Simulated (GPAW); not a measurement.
# The K absorption edge of Mg, by direction of the field

Mg (space group I4/mmm, No. 139), with a = 3.672 Å and c = 3.359 Å. The nearest neighbours of the Mg atom in question are 14 Mg at 3.09 to 3.67 Å. GPAW gave the spectrum, with LDA and dipole transitions into the empty bands. One of the 8 atoms of the repeated cell carries a core hole, and the excited electron sits in the lowest empty state. The lines are broadened by a Gaussian of 0.9 eV full width that widens to 3.5 eV at 25 eV.

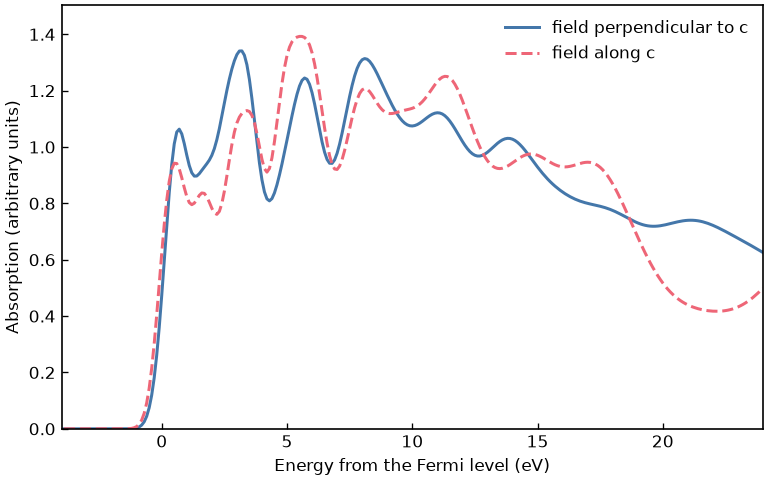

The highest maximum belongs to the field along c, at 5.5 eV; the curve for the field perpendicular to c peaks at 3.2 eV with 96 % of that height. At a K edge the field picks out the empty p states that point along it, so the difference shows how these are oriented. Only 6.2 Å part a hole from its images, so a larger cell could change the shape somewhat. At the upper end the intensity may be too low, as the partial waves used there are incomplete. Mg normally takes another structure (P6₃/mmc).

The underlying crystal structure is not the ambient form of Mg, or its cell was measured under non-ambient conditions.

Unless a measurement is named, the values are calculated.

Run times and hardware (GPAW, LDA, Mg, cutoff 430 eV), all on 2 MPI ranks of Arm Neoverse V1, shared host:

| run | atoms | k-mesh | spectrum's k-mesh | empty bands | core hole | wall time |
| --- | --- | --- | --- | --- | --- | --- |
| SCF | 1 | 10×10×10 | – | – | – | 5.5 s |
| core-level spectrum | 8 | 4×4×4 | 5×5×5 | 111 | XCH | 2.6 min |
